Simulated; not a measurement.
# CH₂N (quartet): one geometry, many settings at angle C2–N1–H3 = 110.2°

Aim: run CH₂N (quartet) at one geometry under a spread of methods and options, and see what each costs and gives.

The runs use an electronic-structure code, Gaussian basis; the settings change from run to run.

13 further runs of the same task are left out: 1 for a mislabelled method, 11 that didn't finish, 1 set aside as unsound or not needed.

## (1) What is computed

The geometry derives from a PBE0/def2-TZVP stationary point (not a proven minimum). One angle is set to the value named; bond lengths are kept.

4 atoms, charge 0, spin multiplicity 4.

Atoms are counted from 1 here; the program's logs count them from 0.

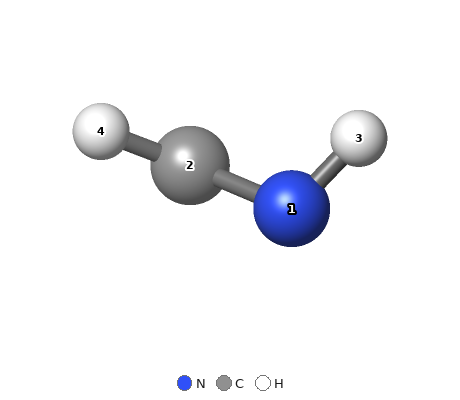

The structure; nitrogen blue, carbon grey, hydrogen white; atoms are numbered from 1 in the order of the file.

## (2) BCCD(T)/cc-pVDZ

in.yaml

```yaml
crystal:
  periodic: [false, false, false]
  atoms:
    - {symbol: N, position_ang: [-0.030066, -0.130755, 0.661245]}
    - {symbol: C, position_ang: [0.116167, 0.102607, -0.745850]}
    - {symbol: H, position_ang: [-0.282647, 0.742725, 1.141042]}
    - {symbol: H, position_ang: [-0.683794, -0.148383, -1.442336]}
basis:
  gaussian: {orbitals: cc-pVDZ}
magnetization: {spin_polarized: true, initial_magnetization: 3}
hamiltonian: {xc: {name: B3LYP}}
correlation: {method: bccd_t, electrons: valence, diis_vectors: 2}
scf: {lower_state_search: off}
output: {forces: true}
```

Started as:

```console
dft run in.yaml --threads 1 --pin off --events-out ev --progress --plain --max-ram 2393MiB
```

Output (excerpt; [...] marks lines left out):

```text
Functional definition: B3LYP
  name "B3LYP"
  cite "Stephens, Devlin, Chabalowski & Frisch, J. Phys. Chem. 98, 11623 (1994) doi:10.1021/j100096a001"
  cite "Becke, Phys. Rev. A 38, 3098 (1988) doi:10.1103/PhysRevA.38.3098"
  cite "Lee, Yang & Parr, Phys. Rev. B 37, 785 (1988) doi:10.1103/PhysRevB.37.785"
  cite "Vosko, Wilk & Nusair, Can. J. Phys. 58, 1200 (1980) doi:10.1139/p80-159"
[...]
359 factors; integrals over basis functions are off by at most 1.0e-3 eV
[...]
mean field -2553.06606955 eV, -93.8234475258 hartree, gradient 9.7e-6 eV, S^2 3.754583; 0 other end points of the search recorded, 0 dependent functions left out
2 core orbitals not correlated: weight in the atoms' cores, before any rotation towards them, 1.000 or more for the frozen orbitals, at most 0.000 for the correlated occupied ones
reference -2538.96741565 eV, -93.3053315510 hartree; 7, 4 occupied and 29, 32 virtual orbitals, 359 factors
second order -6.20940005 eV of doubles, -0.21775709 eV of singles
cycle   1  -6.82807825 eV  change   -4.0e-1 eV  update   5.3e-2
[...]
cycle  28  -7.04494845 eV  change    9.7e-9 eV  update   5.3e-7
perturbative correction -0.16447426 eV, -0.0060443176 hartree
[...]
Total energy: -2546.17683836 eV, -93.5702729491 hartree
Atom 0 at    -0.030066    -0.130755     0.661245 Å, force     0.027507    -0.694226     0.746602 eV/Å
Atom 1 at     0.116167     0.102607    -0.745850 Å, force     0.514546     0.361484    -0.545900 eV/Å
Atom 2 at    -0.282647     0.742725     1.141042 Å, force    -0.120126     0.466781     0.135936 eV/Å
Atom 3 at    -0.683794    -0.148383    -1.442336 Å, force    -0.421928    -0.134039    -0.336639 eV/Å
Dipole moment:    -0.139763     0.235478     0.016597 e Å
Checks for a lower state left out: starts, cluster_reference, orbital_swaps, neighbouring_geometries, increment
```

Run time: 4.6 s. Hardware: 1 thread of Arm Neoverse V1, shared host.

From the report: ⟨S²⟩ of the determinant 3.755 (pure quartet: 3.75); correlation -7.2094 eV; largest double amplitude 0.02.

## (3) BCCD on UHF/cc-pVDZ

in.yaml: that of step 2 with these lines changed.

```diff
@@ -10,5 +10,3 @@
 magnetization: {spin_polarized: true, initial_magnetization: 3}
-hamiltonian: {xc: {name: B3LYP}}
-correlation: {method: bccd_t, electrons: valence, diis_vectors: 2}
-scf: {lower_state_search: off}
-output: {forces: true}
+correlation: {method: bccd, electrons: outside_noble_gas}
+scf: {lower_state_search: full}
```

Same command.

Output (excerpt; [...] marks lines left out):

```text
Functional definition: HF
  name "HF"
  cite "Fock, Z. Phys. 61, 126 (1930) doi:10.1007/BF01340294"
  parent pbe
[...]
359 factors; integrals over basis functions are off by at most 1.0e-3 eV
[...]
mean field -2539.32434385 eV, -93.3184484206 hartree, gradient 2.4e-6 eV, S^2 3.762901; 10 other end points of the search recorded, 0 dependent functions left out
determinant -2539.32434385 eV, -93.3184484206 hartree, with singles and doubles -2546.04924547 eV, -93.5655839967 hartree
determinant -2537.69238060 eV, -93.2584748773 hartree, with singles and doubles -2544.52863756 eV, -93.5097026869 hartree
2 core orbitals not correlated: weight in the atoms' cores, before any rotation towards them, 1.000 or more for the frozen orbitals, at most 0.000 for the correlated occupied ones
reference -2539.32434385 eV, -93.3184484206 hartree; 7, 4 occupied and 29, 32 virtual orbitals, 359 factors
second order -5.87360087 eV of doubles, -0.00000000 eV of singles
cycle   1  -6.71665250 eV  change    8.2e-3 eV  update   5.7e-3
[...]
cycle  11  -6.71617143 eV  change   -2.6e-6 eV  update   8.3e-6
Total energy: -2546.04051527 eV, -93.5652631681 hartree
```

It took 1.4 s on 1 thread of Arm Neoverse V1, shared host.

From the report: ⟨S²⟩ of the determinant 3.763 (pure quartet: 3.75); correlation -6.7162 eV; largest double amplitude 0.02.

## (4) NEVPT2(3,9)/def2-SVP

in.yaml

```yaml
crystal:
  periodic: [false, false, false]
  atoms:
    - {symbol: N, position_ang: [-0.030066, -0.130755, 0.661245]}
    - {symbol: C, position_ang: [0.116167, 0.102607, -0.745850]}
    - {symbol: H, position_ang: [-0.282647, 0.742725, 1.141042]}
    - {symbol: H, position_ang: [-0.683794, -0.148383, -1.442336]}
basis:
  gaussian: {orbitals: def2-SVP}
magnetization: {spin_polarized: false, initial_magnetization: 3}
correlation: {method: sc_nevpt2, electrons: all, active_space: {window: {electrons: 3, orbitals: 9}, states: [{multiplicity: 4, weights: [1, 1, 1]}], root: 0}}
scf: {lower_state_search: off}
output: {forces: true}
```

Launched as before.

Output (excerpt; [...] marks lines left out):

```text
Functional definition: HF
  name "HF"
  cite "Fock, Z. Phys. 61, 126 (1930) doi:10.1007/BF01340294"
  parent pbe
[...]
712 factors; integrals over basis functions are off by at most 1.6e-7 eV
[...]
mean field -2536.90678668 eV, -93.2296048333 hartree, gradient 5.3e-6 eV, S^2 3.750000; 0 other end points of the search recorded, 0 dependent functions left out
reference -2536.90678668 eV, -93.2296048333 hartree; 9, 6 occupied and 29, 32 virtual orbitals, 712 factors
state -2536.66509794 eV, -93.2207229360 hartree
state -2529.45734510 eV, -92.9558429046 hartree
state -2529.17237366 eV, -92.9453703974 hartree
state -2536.66509794 eV, -93.2207229360 hartree; corrected -2543.13108376 eV, -93.4583435320 hartree
state -2529.45734510 eV, -92.9558429046 hartree; corrected -2536.10621120 eV, -93.2001842269 hartree
state -2529.17237366 eV, -92.9453703974 hartree; corrected -2535.55425292 eV, -93.1799001344 hartree
[...]
Total energy: -2543.13108376 eV, -93.4583435320 hartree
Atom 0 at    -0.030066    -0.130755     0.661245 Å, force    -0.051163    -0.222366     0.232840 eV/Å
Atom 1 at     0.116167     0.102607    -0.745850 Å, force    -0.196953     0.145313    -0.245511 eV/Å
Atom 2 at    -0.282647     0.742725     1.141042 Å, force     0.080877     0.126781     0.020739 eV/Å
Atom 3 at    -0.683794    -0.148383    -1.442336 Å, force     0.167239    -0.049727    -0.008069 eV/Å
Dipole moment:    -0.147648     0.267906     0.034359 e Å
Checks for a lower state left out: stability, starts, cluster_reference, orbital_swaps, neighbouring_geometries, increment
```

It took 1.5 s on 1 thread of Arm Neoverse V1, shared host.

From the report: 84 determinants; active occupations (of the averaged states) 1.00, 1.00, 0.33, 0.33, 0.33, 0.00, 0.00, 0.00, 0.00.

## (5) BCCD on UHF/cc-pVDZ

in.yaml

```yaml
crystal:
  periodic: [false, false, false]
  atoms:
    - {symbol: N, position_ang: [-0.030066, -0.130755, 0.661245]}
    - {symbol: C, position_ang: [0.116167, 0.102607, -0.745850]}
    - {symbol: H, position_ang: [-0.282647, 0.742725, 1.141042]}
    - {symbol: H, position_ang: [-0.683794, -0.148383, -1.442336]}
basis:
  gaussian: {orbitals: cc-pVDZ, fitting: {mean_field: def2-universal-jkfit}}
magnetization: {spin_polarized: true, initial_magnetization: 3}
correlation: {method: bccd, electrons: outside_noble_gas, diis_vectors: 12}
scf: {lower_state_search: off}
```

Launched as before.

Output (excerpt; [...] marks lines left out):

```text
Functional definition: HF
  name "HF"
  cite "Fock, Z. Phys. 61, 126 (1930) doi:10.1007/BF01340294"
  parent pbe
[...]
188 factors; integrals over basis functions are off by at most 2.6e-1 eV
[...]
mean field -2539.32319005 eV, -93.3184060194 hartree, gradient 2.8e-6 eV, S^2 3.762900; 0 other end points of the search recorded, 0 dependent functions left out
2 core orbitals not correlated: weight in the atoms' cores, before any rotation towards them, 1.000 or more for the frozen orbitals, at most 0.000 for the correlated occupied ones
reference -2539.32319005 eV, -93.3184060194 hartree; 7, 4 occupied and 29, 32 virtual orbitals, 188 factors
second order -5.87171083 eV of doubles, -0.00000000 eV of singles
cycle   1  -6.47840082 eV  change   -6.1e-1 eV  update   5.7e-2
[...]
cycle  14  -6.71630240 eV  change   -8.3e-6 eV  update   7.9e-6
Total energy: -2546.03949245 eV, -93.5652255801 hartree
Checks for a lower state left out: stability, starts, cluster_reference, orbital_swaps, neighbouring_geometries, increment
```

Run time: 0.57 s. Hardware: 1 thread of Arm Neoverse V1, shared host.

From the report: ⟨S²⟩ of the determinant 3.763 (pure quartet: 3.75); correlation -6.7163 eV; largest double amplitude 0.02.

## (6) CCSD on UHF/cc-pVDZ

in.yaml: that of step 5 with these lines changed.

```diff
@@ -8,5 +8,5 @@
 basis:
-  gaussian: {orbitals: cc-pVDZ, fitting: {mean_field: def2-universal-jkfit}}
+  gaussian: {orbitals: cc-pVDZ}
 magnetization: {spin_polarized: true, initial_magnetization: 3}
-correlation: {method: bccd, electrons: outside_noble_gas, diis_vectors: 12}
-scf: {lower_state_search: off}
+correlation: {method: ccsd, electrons: valence}
+output: {forces: true}
```

The command is unchanged.

Output (excerpt; [...] marks lines left out):

```text
Functional definition: HF
  name "HF"
  cite "Fock, Z. Phys. 61, 126 (1930) doi:10.1007/BF01340294"
  parent pbe
[...]
359 factors; integrals over basis functions are off by at most 1.0e-3 eV
[...]
mean field -2539.32434385 eV, -93.3184484206 hartree, gradient 2.4e-6 eV, S^2 3.762901; 3 other end points of the search recorded, 0 dependent functions left out
determinant -2539.32434385 eV, -93.3184484206 hartree, with singles and doubles -2546.04924547 eV, -93.5655839967 hartree
determinant -2537.69238060 eV, -93.2584748773 hartree, with singles and doubles -2544.52863756 eV, -93.5097026869 hartree
2 core orbitals not correlated: weight in the atoms' cores, before any rotation towards them, 1.000 or more for the frozen orbitals, at most 0.000 for the correlated occupied ones
reference -2539.32434385 eV, -93.3184484206 hartree; 7, 4 occupied and 29, 32 virtual orbitals, 359 factors
second order -5.87360087 eV of doubles, -0.00000000 eV of singles
cycle   1  -6.72495849 eV  change   -5.7e-5 eV  update   2.1e-3
[...]
cycle  12  -6.72640264 eV  change    1.4e-7 eV  update   4.3e-7
[...]
Total energy: -2546.05074649 eV, -93.5656391583 hartree
Atom 0 at    -0.030066    -0.130755     0.661245 Å, force     0.027212    -0.604072     0.712173 eV/Å
Atom 1 at     0.116167     0.102607    -0.745850 Å, force     0.443713     0.322034    -0.501935 eV/Å
Atom 2 at    -0.282647     0.742725     1.141042 Å, force    -0.101684     0.395165     0.098602 eV/Å
Atom 3 at    -0.683794    -0.148383    -1.442336 Å, force    -0.369242    -0.113127    -0.308841 eV/Å
Dipole moment:    -0.140266     0.239872     0.009628 e Å
```

Run time: 2 s. Hardware: 1 thread of Arm Neoverse V1, shared host.

From the report: ⟨S²⟩ of the determinant 3.763 (pure quartet: 3.75); correlation -6.7264 eV; T1 0.020; largest double amplitude 0.02.

## (7) HF/cc-pVDZ

in.yaml: that of step 6 with these lines changed.

```diff
@@ -8,5 +8,6 @@
 basis:
-  gaussian: {orbitals: cc-pVDZ}
+  gaussian: {orbitals: cc-pVDZ, fitting: {mean_field: def2-universal-jkfit}}
 magnetization: {spin_polarized: true, initial_magnetization: 3}
-correlation: {method: ccsd, electrons: valence}
-output: {forces: true}
+hamiltonian: {xc: hf}
+scf: {lower_state_search: light}
+output: {orbitals: {seedname: orbitals}}
```

Same command.

Output:

```text
Functional definition: HF
  name "HF"
  cite "Fock, Z. Phys. 61, 126 (1930) doi:10.1007/BF01340294"
  parent pbe
  exchange = exact_x
  correlation = 0
188 factors; integrals over basis functions are off by at most 2.6e-1 eV
mean field evaluation 1: about -2537.7705 eV, gradient 1.2e1 eV
mean field evaluation 2: about -2538.9277 eV, gradient 4.3e0 eV
mean field evaluation 4: about -2539.2538 eV, gradient 1.1e0 eV
mean field evaluation 8: about -2539.3172 eV, gradient 2.2e-1 eV
mean field evaluation 16: about -2539.0184 eV, gradient 1.4e0 eV
mean field evaluation 32: about -2538.9704 eV, gradient 1.5e0 eV
mean field -2539.32319005 eV, -93.3184060194 hartree, gradient 2.8e-5 eV, S^2 3.762900; 0 other end points of the search recorded, 0 dependent functions left out
reference -2539.32319005 eV, -93.3184060194 hartree; 9, 6 occupied and 29, 32 virtual orbitals, 188 factors
Total energy: -2539.32319005 eV, -93.3184060194 hartree
```

Wall time 0.15 s (1 thread of Arm Neoverse V1, shared host).

From the report: ⟨S²⟩ of the determinant 3.763 (pure quartet: 3.75).

## (8) CCSD(T)/cc-pVDZ

in.yaml

```yaml
crystal:
  periodic: [false, false, false]
  atoms:
    - {symbol: N, position_ang: [-0.030066, -0.130755, 0.661245]}
    - {symbol: C, position_ang: [0.116167, 0.102607, -0.745850]}
    - {symbol: H, position_ang: [-0.282647, 0.742725, 1.141042]}
    - {symbol: H, position_ang: [-0.683794, -0.148383, -1.442336]}
basis:
  gaussian: {orbitals: cc-pVDZ}
magnetization: {spin_polarized: false, initial_magnetization: 3}
hamiltonian: {xc: {name: PBE}}
correlation: {method: ccsd_t, electrons: all}
```

Launched as before.

Output (excerpt; [...] marks lines left out):

```text
Functional definition: PBE
  name "PBE"
  cite "Perdew, Burke & Ernzerhof, Phys. Rev. Lett. 77, 3865 (1996) doi:10.1103/PhysRevLett.77.3865"
  parent pbe
[...]
359 factors; integrals over basis functions are off by at most 1.0e-3 eV
[...]
mean field -2549.68177667 eV, -93.6990770562 hartree, gradient 4.9e-6 eV, S^2 3.750000; 1 other end points of the search recorded, 0 dependent functions left out
[...]
reference -2538.68127395 eV, -93.2948160376 hartree; 9, 6 occupied and 29, 32 virtual orbitals, 359 factors
second order -6.45085941 eV of doubles, -0.43197875 eV of singles
cycle   1  -7.21535473 eV  change   -3.3e-1 eV  update   5.4e-2
[...]
cycle  13  -7.44807456 eV  change    9.8e-6 eV  update   1.1e-5
perturbative correction -0.17878199 eV, -0.0065701169 hartree
Total energy: -2546.30813050 eV, -93.5750978462 hartree
```

Wall time 1.8 s (1 thread of Arm Neoverse V1, shared host).

From the report: correlation -7.6269 eV; T1 0.021; largest double amplitude 0.02. The orbitals are Kohn-Sham ones, so correlation energy and T1 don't compare with those on Hartree-Fock orbitals.

## (9) CCSD on ROHF/def2-mTZVP

in.yaml: that of step 8 with these lines changed.

```diff
@@ -8,5 +8,6 @@
 basis:
-  gaussian: {orbitals: cc-pVDZ}
+  gaussian: {orbitals: def2-mTZVP}
 magnetization: {spin_polarized: false, initial_magnetization: 3}
-hamiltonian: {xc: {name: PBE}}
-correlation: {method: ccsd_t, electrons: all}
+hamiltonian: {pseudopotentials: {relativity: none}}
+correlation: {method: ccsd, electrons: outside_noble_gas}
+output: {forces: true}
```

The command is unchanged.

Output (excerpt; [...] marks lines left out):

```text
Functional definition: HF
  name "HF"
  cite "Fock, Z. Phys. 61, 126 (1930) doi:10.1007/BF01340294"
  parent pbe
[...]
404 factors; integrals over basis functions are off by at most 1.0e-3 eV
[...]
mean field -2539.61502529 eV, -93.3291307665 hartree, gradient 2.2e-6 eV, S^2 3.750000; 3 other end points of the search recorded, 0 dependent functions left out
[...]
determinant -2539.61502529 eV, -93.3291307665 hartree, with singles and doubles -2546.53492216 eV, -93.5834322861 hartree
determinant -2537.94498444 eV, -93.2677578972 hartree, with singles and doubles -2545.01281962 eV, -93.5274960493 hartree
2 core orbitals not correlated: weight in the atoms' cores, before any rotation towards them, 1.000 or more for the frozen orbitals, at most 0.000 for the correlated occupied ones
reference -2539.61502529 eV, -93.3291307665 hartree; 7, 4 occupied and 35, 38 virtual orbitals, 404 factors
second order -6.01394132 eV of doubles, -0.12555022 eV of singles
cycle   1  -6.91977601 eV  change    1.2e-4 eV  update   1.7e-3
[...]
cycle  12  -6.92068902 eV  change    1.6e-8 eV  update   5.1e-7
[...]
Total energy: -2546.53571431 eV, -93.5834613971 hartree
Atom 0 at    -0.030066    -0.130755     0.661245 Å, force    -0.032300    -0.288960     0.583328 eV/Å
Atom 1 at     0.116167     0.102607    -0.745850 Å, force     0.056781     0.123076    -0.686972 eV/Å
Atom 2 at    -0.282647     0.742725     1.141042 Å, force    -0.042478     0.165212     0.074979 eV/Å
Atom 3 at    -0.683794    -0.148383    -1.442336 Å, force     0.017997     0.000672     0.028665 eV/Å
Dipole moment:    -0.162142     0.275585    -0.014907 e Å
```

Wall time 3.4 s (1 thread of Arm Neoverse V1, shared host).

From the report: correlation -6.9207 eV; T1 0.024; largest double amplitude 0.02.

## (10) CCSDT on ROHF/6-31G

in.yaml: that of step 9 with these lines changed.

```diff
@@ -8,6 +8,6 @@
 basis:
-  gaussian: {orbitals: def2-mTZVP}
+  gaussian: {orbitals: 6-31G}
 magnetization: {spin_polarized: false, initial_magnetization: 3}
-hamiltonian: {pseudopotentials: {relativity: none}}
-correlation: {method: ccsd, electrons: outside_noble_gas}
+correlation: {method: ccsdt, electrons: outside_noble_gas}
+scf: {lower_state_search: full}
 output: {forces: true}
```

The command is unchanged.

Output (excerpt; [...] marks lines left out):

```text
Functional definition: HF
  name "HF"
  cite "Fock, Z. Phys. 61, 126 (1930) doi:10.1007/BF01340294"
  parent pbe
[...]
523 factors; integrals over basis functions are off by at most 4.2e-8 eV
[...]
mean field -2537.84415467 eV, -93.2640524717 hartree, gradient 1.7e-6 eV, S^2 3.750000; 8 other end points of the search recorded, 0 dependent functions left out
[...]
determinant -2537.84415467 eV, -93.2640524717 hartree, with singles and doubles -2542.12318494 eV, -93.4213039336 hartree
determinant -2536.36970675 eV, -93.2098675099 hartree, with singles and doubles -2540.73576096 eV, -93.3703170427 hartree
2 core orbitals not correlated: weight in the atoms' cores, before any rotation towards them, 1.000 or more for the frozen orbitals, at most 0.000 for the correlated occupied ones
reference -2537.84415467 eV, -93.2640524717 hartree; 7, 4 occupied and 13, 16 virtual orbitals, 523 factors
second order -3.54583183 eV of doubles, -0.06064524 eV of singles
cycle   1  -4.03278277 eV  change   -4.3e-1 eV  update   6.0e-2
[...]
cycle  19  -4.36341474 eV  change   -1.1e-6 eV  update   6.7e-7
[...]
Total energy: -2542.20756942 eV, -93.4244050058 hartree
Atom 0 at    -0.030066    -0.130755     0.661245 Å, force    -0.064782    -0.412210     1.283854 eV/Å
Atom 1 at     0.116167     0.102607    -0.745850 Å, force     0.489418     0.115810    -1.653504 eV/Å
Atom 2 at    -0.282647     0.742725     1.141042 Å, force    -0.175644     0.354005     0.584051 eV/Å
Atom 3 at    -0.683794    -0.148383    -1.442336 Å, force    -0.248992    -0.057606    -0.214401 eV/Å
Dipole moment:    -0.138759     0.318780    -0.046140 e Å
```

It took 9 s on 1 thread of Arm Neoverse V1, shared host.

From the report: correlation -4.3634 eV; T1 0.021; largest double amplitude 0.03.

## (11) All runs side by side

Where basis and cores are those of an earlier UCCSDT(Q)/cc-pVDZ run (-2546.2369 eV), and the state is the same kind, the miss against it is given.

```
                                           level         correlated  functions  energy (eV)  from UCCSDT(Q) (meV)    time
             BCCD(T)/cc-pVDZ (on B3LYP orbitals)            valence         38   -2546.1768                  60.1   4.6 s
                             BCCD on UHF/cc-pVDZ  outside noble gas         38   -2546.0405                 196.4   1.4 s
NEVPT2(3,9)/def2-SVP (lowest root of an average)                all         38   -2543.1311                         1.5 s
                             BCCD on UHF/cc-pVDZ  outside noble gas         38   -2546.0395                 197.5  0.57 s
                             CCSD on UHF/cc-pVDZ            valence         38   -2546.0507                 186.2     2 s
                                      HF/cc-pVDZ                            38   -2539.3232                6913.8  0.15 s
               CCSD(T)/cc-pVDZ (on PBE orbitals)                all         38   -2546.3081                         1.8 s
                         CCSD on ROHF/def2-mTZVP  outside noble gas         44   -2546.5357                         3.4 s
                             CCSDT on ROHF/6-31G  outside noble gas         22   -2542.2076                           9 s
```

## (12) Outcome

| quantity | value |
| --- | --- |
| runs | 9 |
| quickest | HF/cc-pVDZ, 0.15 s |
| slowest | CCSDT on ROHF/6-31G, 9 s |

In words: Total energies in different bases, with other cores or another treatment of relativity can't be set against each other. CCSDT on ROHF/6-31G took 60 times as long as HF/cc-pVDZ; the jobs differ in more than the method. Among the correlated runs with a miss given, it spans +60 to +197 meV. Hartree-Fock, CASSCF and CASCI lack dynamic correlation by design. Cores frozen from Kohn-Sham orbitals shift the total energy.
